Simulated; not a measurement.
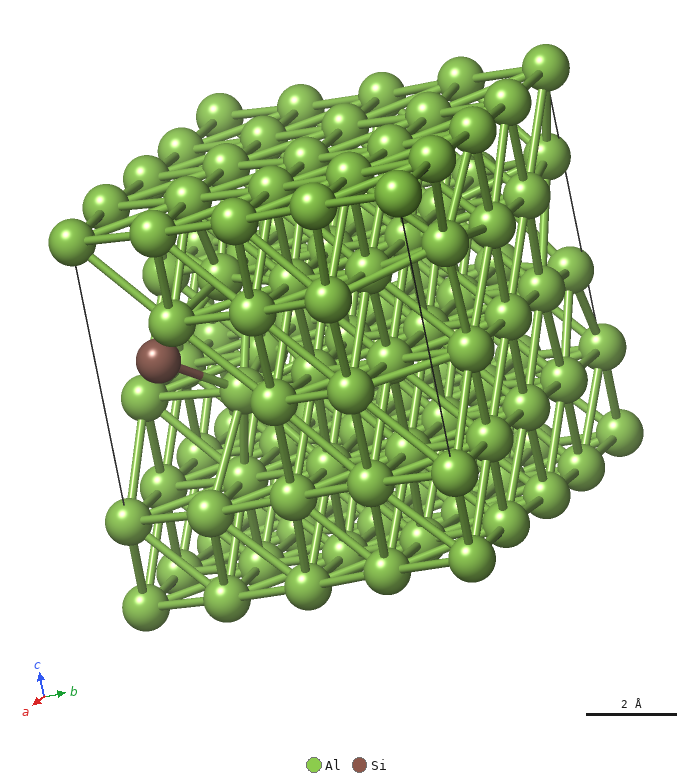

**Figure 1.** The structure (ball-and-stick view of the cell of the calculation, seen slightly off an axis). An atom can appear more than once, as a periodic image. Near neighbours in the periodic cell (some may lie outside the picture): Al has 12 Al at 2.63 to 3.02 Å; Al has 8 Al at 2.63 to 3.02 Å and 1 Si at 2.51 to 2.52 Å; Si has 6 Al at 2.51 to 2.52 Å.

# Al$_{64}$Si: single-point calculation (part 1 of 2)

- system: Al$_{64}$Si (defect cell, 65 atoms in the cell)
- method: DFT PBE, scalar-relativistic, plane waves, PAW, spin-polarised

The structure derives from an entry of the Crystallography Open Database.

## Input file
```yaml
crystal:
  lattice:
    - [0.0, 8.09922, 8.09922]
    - [8.09922, 0.0, 8.09922]
    - [8.09922, 8.09922, 0.0]
  atoms:
    - { symbol: Al, position: [-0.0019079212, 0.0030428252, 0.0055765474] }
    - { symbol: Al, position: [-0.0021821267, 0.003209007, 0.2402331453] }
    - { symbol: Al, position: [0.0311023456, -0.0292779726, 0.4670778164], spin: 0.2 }
    - { symbol: Al, position: [0.0313704115, -0.0301484361, 0.7781834068] }
    - { symbol: Al, position: [0.0012167409, 0.2509758121, -0.0023193498] }
    - { symbol: Al, position: [0.0060412365, 0.2556303197, 0.2324005794] }
    - { symbol: Al, position: [0.0310134849, 0.2807997252, 0.4672023083], spin: 0.2 }
    - { symbol: Al, position: [0.0060217685, 0.2558270263, 0.7535627217] }
    - { symbol: Al, position: [0.0010391836, 0.5000461889, -0.002301489] }
    - { symbol: Al, position: [-0.0022131358, 0.5083099235, 0.2403103057] }
    - { symbol: Al, position: [-0.0016633674, 0.5079453512, 0.5005621594] }
    - { symbol: Al, position: [0.0017494805, 0.5000299101, 0.7480615075] }
    - { symbol: Al, position: [-0.0020910016, 0.7429190615, 0.0059094354] }
    - { symbol: Al, position: [0.0027220442, 0.7496860756, 0.2475197103] }
    - { symbol: Al, position: [-0.0015562946, 0.7429307737, 0.5005052241] }
    - { symbol: Al, position: [0.0058577606, 0.7345509005, 0.7536639383] }
    - { symbol: Al, position: [0.2513576187, -0.0014266083, -0.0013578953] }
    - { symbol: Al, position: [0.2587325394, 0.0030744679, 0.2401910127] }
    - { symbol: Al, position: [0.2665095164, -0.0050404827, 0.4931182948] }
    - { symbol: Al, position: [0.2583222846, 0.0034096249, 0.7453375157] }
    - { symbol: Al, position: [0.2503281134, 0.2507034374, -0.0023535316] }
    - { symbol: Al, position: [0.2585688893, 0.2475317181, 0.2403432834] }
    - { symbol: Al, position: [0.2581703349, 0.2480523914, 0.5005477516] }
    - { symbol: Al, position: [0.250287707, 0.2514095106, 0.7481719409] }
    - { symbol: Al, position: [0.2512676596, 0.5009097352, -0.0011043383] }
    - { symbol: Al, position: [0.2471728599, 0.4969243569, 0.2516386078] }
    - { symbol: Al, position: [0.2513426843, 0.5010357416, 0.4960654682] }
    - { symbol: Al, position: [0.2501367293, 0.4999522798, 0.7483111535] }
    - { symbol: Al, position: [0.2467797607, 0.7543316281, -0.005886153] }
    - { symbol: Al, position: [0.247395548, 0.7538812725, 0.2512261655] }
    - { symbol: Al, position: [0.2581424183, 0.7427885481, 0.5005876749] }
    - { symbol: Al, position: [0.2585183823, 0.7426191283, 0.7450940478] }
    - { symbol: Al, position: [0.4931502648, 0.0031115859, 0.0056345582] }
    - { symbol: Al, position: [0.5011597115, -0.0002818588, 0.2487444337] }
    - { symbol: Al, position: [0.5011230941, 0.0005849567, 0.4972692624] }
    - { symbol: Al, position: [0.493000769, 0.0033119241, 0.7451899222] }
    - { symbol: Al, position: [0.4931798369, 0.2476519962, 0.0058344873] }
    - { symbol: Al, position: [0.4999547776, 0.2523881398, 0.247553485] }
    - { symbol: Al, position: [0.4931817914, 0.2481852752, 0.5005047602] }
    - { symbol: Al, position: [0.4848156393, 0.2556183524, 0.7536214792] }
    - { symbol: Al, position: [0.5045859872, 0.4965462248, -0.0059250589] }
    - { symbol: Al, position: [0.5041598292, 0.4971456228, 0.2512544399] }
    - { symbol: Al, position: [0.4930395499, 0.5078975733, 0.5006018651] }
    - { symbol: Al, position: [0.4928779949, 0.5082180324, 0.7451019305] }
    - { symbol: Al, position: [0.5047161319, 0.7544092913, -0.0058141575] }
    - { symbol: Al, position: [0.4999363315, 0.7496365987, 0.2475815903] }
    - { symbol: Al, position: [0.5010244637, 0.7509371402, 0.4974142903] }
    - { symbol: Al, position: [0.5002766104, 0.7500324255, 0.7491716922] }
    - { symbol: Al, position: [0.7452585312, -0.0049636105, 0.0145250856] }
    - { symbol: Al, position: [0.7500133199, -2.48835e-05, 0.2489223015] }
    - { symbol: Al, position: [0.745325431, -0.0049340305, 0.493141798] }
    - { symbol: Al, position: [0.7204237955, -0.0300082434, 0.7782616017] }
    - { symbol: Al, position: [0.7533063772, 0.2478646011, 0.0055790733] }
    - { symbol: Al, position: [0.7534598346, 0.2476272125, 0.2402630833] }
    - { symbol: Al, position: [0.7210131869, 0.2808854761, 0.4670914908], spin: 0.2 }
    - { symbol: Al, position: [0.7201918218, 0.2810779603, 0.7781664547] }
    - { symbol: Al, position: [0.7488498947, 0.5010223327, -0.0013096523] }
    - { symbol: Al, position: [0.7533686161, 0.5084514161, 0.2402108288] }
    - { symbol: Al, position: [0.7452199007, 0.5164523529, 0.4930474865] }
    - { symbol: Al, position: [0.7536911995, 0.5080842558, 0.7452597238] }
    - { symbol: Al, position: [0.7533847063, 0.7428341424, 0.0056921825] }
    - { symbol: Al, position: [0.7499520643, 0.7510354227, 0.2486627372] }
    - { symbol: Al, position: [0.7508820063, 0.750964459, 0.4971300286] }
    - { symbol: Al, position: [0.7535524096, 0.7427689401, 0.7451650343] }
    - { symbol: Si, position: [0.8757512693, 0.1255122953, 0.622848295], spin: 0.2 }
magnetization:
  spin_polarized: true
basis:
  ecutwfc: 420
  fft_grid_basis: typed
kpoints:
  mp_grid: { grid: [1, 1, 1] }
hamiltonian:
  xc: pbe
  pseudopotentials: { kind: paw }
scf:
  occupations: { method: gaussian, width: 0.05 }
output:
  forces: true
  stress: false
  eigenvalues: true
  bader: true
  write_density: true
  volumetric_format: npy
  populations: true
```

Run on 4 threads of Arm Neoverse N1, 98 GiB of memory available, shared host.

Command:
```bash
dft run input.yaml --threads 4 --pin off --max-ram 10240MiB --backend cpu --events-out ev --progress --plain --runs-dir out
```

## Output
```
Engine: dft, aarch64-unknown-linux-gnu
Pseudopotentials: kind: paw
Pseudopotential: Al, paw, valence charge 3, recommended cutoff 420 eV (normal), Al.paw
Pseudopotential: Si, paw, valence charge 4, recommended cutoff 420 eV (normal), Si.paw
Functional definition: PBE
  parameter kappa = 0.804
  parameter beta = 0.06672455060314922
  exchange = pbe_x(kappa = kappa, mu = beta*pi^2/3)
  correlation = pbe_c(beta = beta)
Crystal: 65 atoms, lattice volume = 1062.575 Å³
Basis set: ecut = 420 eV, 20827 PW (Γ), exchange–correlation on 160×160×160 points (8 copies of the dense FFT grid, shifted against one another)
Bands: 164, of which v1, the nominal top of the filled ones, is band 98 counted from 1 (97 counted from 0)
Symmetry: 1 space group operations
Space group: P1 (ITA 1), of the structure as read, at distance tolerance 1.0e-4 Å
Magnetic group: BNS 1.1 (UNI 1), of the structure as read, at distance tolerance 1.0e-4 Å
k-points: 1
Non-local potential: Al, projectors of the file, l = 0: 2, l = 1: 2, l = 2: 1
Non-local potential: Si, projectors of the file, l = 0: 2, l = 1: 2, l = 2: 2
PAW form: soft (Blöchl's): semilocal exchange-correlation on the pseudo side does not see the compensation charge
PAW one-centre angular grid: Al, 110 points (default); XC on 64 Gauss nodes
PAW one-centre angular grid: Si, 110 points (default); XC on 64 Gauss nodes
Initial density: superposition of atomic densities (chi_scale 0.1, normalization cell)
Starting moments: Σ|m| = 0.8 μB on 4 of 65 sites
Initial wavefunctions: pseudopotential atomic-orbital guess
Functional: x = pbe(κ = 0.804, μ = 0.2195149727645171), c = pbe(β = 0.06672455060314922)
SCF iter   1: F=—  HF=-35023.362620 eV  |F-HF|=—  |Δ(HF+E_count)|=         —  Δρ=1.38e-2 (↑1.38e-2 ↓1.37e-2)  dr2=1.56e1  dr2_m=9.32e-3  M=0.000 μB ∫|m|=0.313 μB  β_m=0.30  ethr=3.10e-3  ⟨swp⟩=5.0  Hψ=1302  notcnv=0  defer=46
preconditioner: auto → Resta (q_TF=auto, 2.058 Å⁻¹)  ε∞=6.9  [insulator: Δε(μ)=0.406 eV  Ē_g=6.547 eV  σ=0.050 eV  W_gap=1.00  n_scr=168 (ndim 8)  ℏωp=15.9 eV  f_vac=0.000  D(μ)=0.00/eV (n_scr^D=0)  ε∞_Penn≈6.9]
spin=Collinear: Resta preconditioning applied to the charge; magnetization (m = ρ↑ − ρ↓) channel mixes plain (no charge-response kernel on spin).
SCF iter   2: F=—  HF=-35021.796186 eV  |F-HF|=—  |Δ(HF+E_count)|=    1.57e0  Δρ=1.05e-2 (↑1.05e-2 ↓1.05e-2)  dr2=6.27e0  dr2_m=5.24e-3  M=0.000 μB ∫|m|=0.254 μB  β_m=0.30  ethr=3.10e-3  ⟨swp⟩=1.0  Hψ=378  notcnv=0  defer=46
SCF iter   3: F=—  HF=-35020.001121 eV  |F-HF|=—  |Δ(HF+E_count)|=    1.80e0  Δρ=4.45e-3 (↑4.29e-3 ↓4.45e-3)  dr2=1.22e0  dr2_m=2.92e-3  M=0.000 μB ∫|m|=0.209 μB  β_m=0.30  ethr=3.10e-3  ⟨swp⟩=2.0  Hψ=290  notcnv=0  defer=46
SCF iter   4: F=—  HF=-35019.647801 eV  |F-HF|=—  |Δ(HF+E_count)|=   3.53e-1  Δρ=1.07e-3 (↑1.07e-3 ↓9.65e-4)  dr2=8.96e-2  dr2_m=1.65e-3  M=0.000 μB ∫|m|=0.170 μB  β_m=0.30  ethr=6.20e-4  ⟨swp⟩=2.0  Hψ=343  notcnv=0  defer=114
SCF iter   5: F=—  HF=-35019.634946 eV  |F-HF|=—  |Δ(HF+E_count)|=   1.29e-2  Δρ=5.67e-4 (↑5.67e-4 ↓5.67e-4)  dr2=2.83e-2  dr2_m=9.74e-4  M=0.000 μB ∫|m|=0.137 μB  β_m=0.30  ethr=4.57e-5  ⟨swp⟩=1.5  Hψ=332  notcnv=0  defer=114
SCF iter   6: F=—  HF=-35019.627925 eV  |F-HF|=—  |Δ(HF+E_count)|=   7.02e-3  Δρ=3.48e-4 (↑3.48e-4 ↓2.78e-4)  dr2=3.30e-3  dr2_m=5.83e-4  M=0.000 μB ∫|m|=0.109 μB  β_m=0.30  ethr=1.44e-5  ⟨swp⟩=3.0  Hψ=408  notcnv=0  defer=114
SCF iter   7: F=—  HF=-35019.627501 eV  |F-HF|=—  |Δ(HF+E_count)|=   4.25e-4  Δρ=2.02e-4 (↑2.02e-4 ↓1.93e-4)  dr2=2.23e-4  dr2_m=3.46e-4  M=0.000 μB ∫|m|=0.089 μB  β_m=0.30  ethr=1.68e-6  ⟨swp⟩=2.0  Hψ=408  notcnv=0  defer=114
Mixer restart at iter 7: flushing history
spin-set hold released at iteration 7 (site moments contracting): the magnetisation degrees of freedom join the quasi-Newton model from the next iteration; the mixer history was flushed
SCF iter   8: F=—  HF=-35019.627863 eV  |F-HF|=—  |Δ(HF+E_count)|=   3.62e-4  Δρ=1.56e-4 (↑1.56e-4 ↓1.47e-4)  dr2=9.40e-5  dr2_m=2.07e-4  M=0.000 μB ∫|m|=0.073 μB  β_m=0.65  ethr=1.14e-7  ⟨swp⟩=2.0  Hψ=323  notcnv=0  defer=114
SCF iter   9: F=—  HF=-35019.628587 eV  |F-HF|=—  |Δ(HF+E_count)|=   7.25e-4  Δρ=3.09e-5 (↑2.20e-5 ↓3.09e-5)  dr2=5.24e-5  dr2_m=6.16e-6  M=0.000 μB ∫|m|=0.023 μB  β_m=0.66  ethr=4.80e-8  ⟨swp⟩=2.5  Hψ=470  notcnv=0  defer=114
SCF iter  10: F=—  HF=-35019.628640 eV  |F-HF|=—  |Δ(HF+E_count)|=   5.31e-5  Δρ=1.38e-5 (↑1.38e-5 ↓1.20e-5)  dr2=4.11e-6  dr2_m=1.56e-6  M=0.000 μB ∫|m|=0.015 μB  β_m=0.77  ethr=2.67e-8  ⟨swp⟩=2.0  Hψ=339  notcnv=0  defer=114
SCF iter  11: F=—  HF=-35019.628647 eV  |F-HF|=—  |Δ(HF+E_count)|=   6.65e-6  Δρ=5.62e-6 (↑5.62e-6 ↓5.47e-6)  dr2=1.13e-6  dr2_m=2.77e-7  M=0.000 μB ∫|m|=0.007 μB  β_m=0.84  ethr=2.10e-9  ⟨swp⟩=2.0  Hψ=410  notcnv=0  defer=114
SCF iter  12: F=—  HF=-35019.628648 eV  |F-HF|=—  |Δ(HF+E_count)|=   1.28e-6  Δρ=2.67e-6 (↑2.67e-6 ↓2.51e-6)  dr2=1.23e-7  dr2_m=6.25e-8  M=0.000 μB ∫|m|=0.004 μB  β_m=0.92  ethr=5.78e-10  ⟨swp⟩=2.0  Hψ=410  notcnv=0  defer=114
SCF iter  13: F=—  HF=-35019.628649 eV  |F-HF|=—  |Δ(HF+E_count)|=   3.80e-7  Δρ=9.90e-7 (↑9.24e-7 ↓9.90e-7)  dr2=1.18e-8  dr2_m=8.68e-9  M=0.000 μB ∫|m|=0.002 μB  β_m=0.96  ethr=5.10e-11  ⟨swp⟩=12.0  Hψ=1698  notcnv=0
SCF iter  14: F=—  HF=-35019.628649 eV  |F-HF|=—  |Δ(HF+E_count)|=   6.03e-8  Δρ=4.28e-7 (↑4.28e-7 ↓3.56e-7)  dr2=3.54e-8  dr2_m=1.04e-9  M=0.000 μB ∫|m|=0.001 μB  β_m=0.83  ethr=6.04e-12  ⟨swp⟩=3.0  Hψ=728  notcnv=0
SCF iter  15: F=—  HF=-35019.628649 eV  |F-HF|=—  |Δ(HF+E_count)|=   3.54e-9  Δρ=1.72e-7 (↑1.68e-7 ↓1.72e-7)  dr2=2.46e-10  dr2_m=2.76e-10  M=-0.000 μB ∫|m|=0.000 μB  β_m=0.92  ethr=6.04e-12  ⟨swp⟩=3.0  Hψ=595  notcnv=0
SCF iter  16: F=-35019.628649 eV  HF=-35019.628649 eV  |F-HF|=1.09e-10  |Δ(HF+E_count)|=   1.83e-9  Δρ=6.58e-8 (↑6.58e-8 ↓6.49e-8)  dr2=5.97e-11  dr2_m=4.02e-11  M=-0.000 μB ∫|m|=0.000 μB  ethr=1.00e-12  ⟨swp⟩=2.0  Hψ=532  notcnv=0
SCF 1 converged in 16 iterations: F = -35019.628649 eV  dr2 = 5.97e-11
  greatest PAW one-centre occupation: 0.671 electrons in one spin orbital (limit 2), on the Si atom at site 64 (counted from 0), in its partial waves of l = 0
```

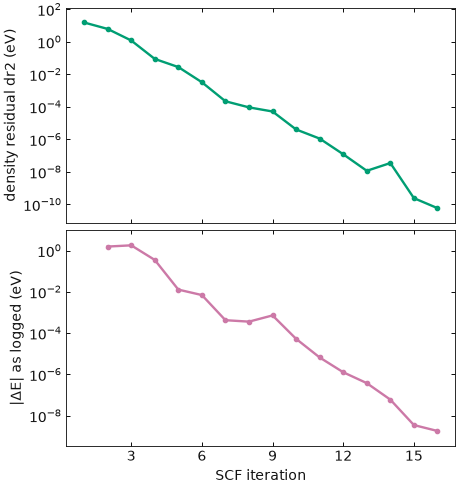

**Figure 2.** Convergence of the self-consistent field: density residual dr2 and size of the energy change against the SCF iteration. The residual comes down, with one marked jump up, by a factor of about 3, at step 14.

```
WARN: the starting moments were not kept: the SCF closed with an absolute magnetisation of 1.0e-4 μB, where they sum to 0.8 μB in size (4 sites). That is at most 0.1 of that sum. Measured as dr2_m measures the in/out step, that magnetisation stands 5.1e-11 eV from none, at or under the dr2_threshold of 1.0e-7 eV: it is no larger than a step whose dr2_m would equal this threshold. The system may hold no moment; this SCF shows only that its start led to no more than that. To try another start: raise the starting moments (crystal.atoms[].spin, magnetization.per_species, magnetization.initial_magnetization, or on a non-collinear deck that types none of these the spinor_matrix: blocks that start its atoms; where the total moment is fixed, keep their sum and leave initial_magnetization as it is; typed ones take the place of any that the run laid by itself, positive ones on a crystal's lanthanoids without a Hubbard term where scf.initial_density.shell_occupations: [] is typed) or, if the notice of its spin-set hold's release reads "site moments contracting" or "site moments show no strong build", lengthen the hold (scf.mixing.spin_hold: { on: { confirm: 4 } }). Each may lead to a state that holds a moment. A second SCF, from the converged charge density, with the starting moments and any scf.initial_density.shell_occupations laid on it anew, would have followed, and was not run: the deck does not ask for one (magnetization.retry_lost_moments is false, the default). To let it run, set magnetization.retry_lost_moments: true and run the deck again, where that key's refused combinations let it; where memory then withholds it, that run's warning says so.
SCF converged after 16 iterations
Magnetization: -0.0000 μB (98.0000 up, 98.0000 down)
Absolute magnetization: 0.0001 μB (∫|ρ↑−ρ↓|, with the PAW one-centre terms)
Spin contamination: 0.0000 ħ² per cell (⟨S²⟩ above its minimum at these occupations)
Per-site moments (μB) at R_I (Å): [(-4.9248741963020775e-8, 1.0855950212701524), (9.913925608596518e-8, 1.0848643749685134), (-3.9250731970632974e-7, 1.0375638091380608), (-1.8870181072140765e-7, 1.0388764305271307), (3.119853820742203e-8, 1.1310533262115174), (1.6060773138688645e-6, 1.1318377768674985), (-4.102458462176056e-7, 1.0375255674537585), (-6.61289582583289e-7, 1.1310533262115174), (3.69320202083517e-8, 1.1309461452723704), (9.802213039385954e-8, 1.0846867235696391), (-1.3764089368776599e-8, 1.0860929404483952), (-5.03288825038476e-8, 1.131192616968591), (-4.3032814083869436e-8, 1.0853871304029148), (-1.6010922932310506e-7, 1.1694972958097452), (-1.7273045071511937e-9, 1.085735080978741), (-6.329015328706896e-7, 1.1309461452723704), (3.525927565892542e-7, 1.169607127351003), (9.594643459038634e-8, 1.0848253892266237), (3.8398648436142535e-7, 1.130941449087537), (7.405784224154292e-8, 1.085380463714936), (3.490386278478399e-8, 1.1308838288261487), (9.844147246588738e-8, 1.0847173965613224), (-1.4759212509708344e-8, 1.0859654388328022), (-4.948797830776932e-8, 1.1313752397460284), (3.660736695032877e-7, 1.1696690035645763), (3.085801255893395e-7, 1.1747539375703258), (-6.908029059211602e-7, 1.169088444088071), (-4.908667529806716e-8, 1.1317618569993737), (3.271609803823031e-7, 1.1756194177001276), (3.1908412952574903e-7, 1.1748602127724757), (-5.108260345558132e-9, 1.0861234376898596), (7.281213229219605e-8, 1.0847793317689605), (-5.235477803460583e-8, 1.08542723281255), (-8.658847558535036e-8, 1.1304581176021202), (6.700528579770704e-9, 1.1314789325556454), (8.133625952161873e-8, 1.0853311430454975), (-4.646628675764608e-8, 1.0854589859534778), (-1.6002840890635356e-7, 1.1694769723774654), (1.0167457045899645e-9, 1.0860618772659758), (-6.461944890015313e-7, 1.1308838288261487), (3.211662473810315e-7, 1.175579140347116), (3.08204252734537e-7, 1.1746085743916694), (-6.608886357691869e-9, 1.086129778963538), (7.454952490196214e-8, 1.0849647604869737), (3.196900943577322e-7, 1.1751074009389082), (-1.6448889237742662e-7, 1.1692118727786525), (-6.733503206060781e-10, 1.130941449087537), (8.446180858639756e-7, 1.1700585493474391), (-1.5611991310644496e-6, 1.1300324598783447), (-9.923808567003015e-8, 1.1308404968839134), (4.181223468401508e-7, 1.1312344406503791), (-1.7591070855197566e-7, 1.038521007801412), (-5.154716721580077e-8, 1.0856103088963778), (9.606656476035588e-8, 1.084798959035399), (-3.9742499524830843e-7, 1.0373440999020302), (-1.9171192910670174e-7, 1.0386408654469261), (3.5580470323952123e-7, 1.1699425496633058), (9.108401724787611e-8, 1.0846428090935112), (3.68286686791744e-7, 1.131298455316173), (7.220028790499269e-8, 1.0853554367369416), (-5.3167793370919156e-8, 1.0852421270064136), (-8.459808653536651e-8, 1.1300324598783447), (8.937646071518519e-9, 1.1312344406503791), (7.972310948345676e-8, 1.0848439136156305), (1.5961026747736204e-7, 1.0373440999020302)]
Free energy (F): -35019.628649 eV
Harris-Foulkes:  -35019.628649 eV  (|F-HF|=1.09e-10)
```

Cost: the run behind this (65 atoms in its input) took 5.7 min of wall time on 4 threads of Arm Neoverse N1. The machine was shared, so the time is rough. The program was a development build.
